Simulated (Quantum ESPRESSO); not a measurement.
# Bands of BaTiO₃ along high-symmetry lines

BaTiO₃, tetragonal, space group P4mm (No. 99), a = 3.990 Å and c = 4.023 Å. The plot shows bands calculated in Quantum ESPRESSO with the PBE functional and spin–orbit coupling (a plane-wave cutoff of 1034 eV). Dots are the computed points. Zero is the top of the valence band.

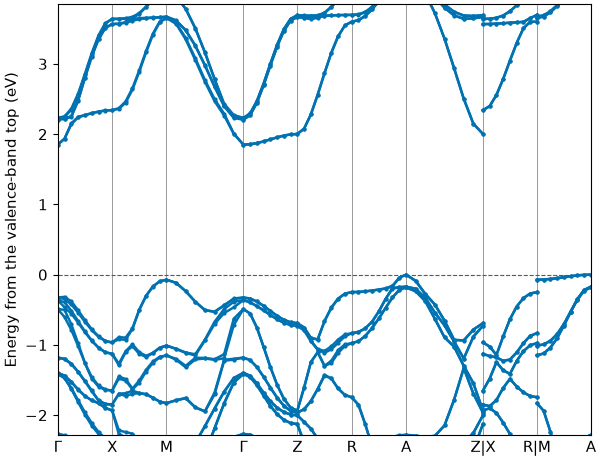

Along this path the valence-band top lies at A and the conduction-band bottom at Γ. That makes an indirect gap of 1.85 eV. Vertical transitions start at 2.18 eV, at Γ. PBE as a rule gives too small a gap, so the measured one is probably larger.

```
point  highest filled (eV)  lowest empty (eV)  difference (eV)
    Γ                −0.33               1.85             2.18
    X                −0.97               2.34             3.31
    M                −0.07               3.65             3.73
    Z                −0.69               2.00             2.69
    R                −0.25               3.60             3.85
    A                 0.00               4.25             4.25
```

Some of these levels lie outside the frame of the plot.

Wall times in the study that this comes from, which may hold more runs than are used here (Quantum ESPRESSO's pw.x, PBE, spin-orbit, BaTiO3, 5 atoms, cutoff 76 Ry), all on 8 MPI ranks of Arm Neoverse N1, shared host:

| run | k-mesh | wall time |
| --- | --- | --- |
| SCF | 6×6×6 | 2.9 min |
| bands at fixed density | – | 76 s |

Each time is that of one step. Some steps read the files of earlier runs, which need not all be listed here.

[This study's Quantum ESPRESSO runs used version 7.5.]
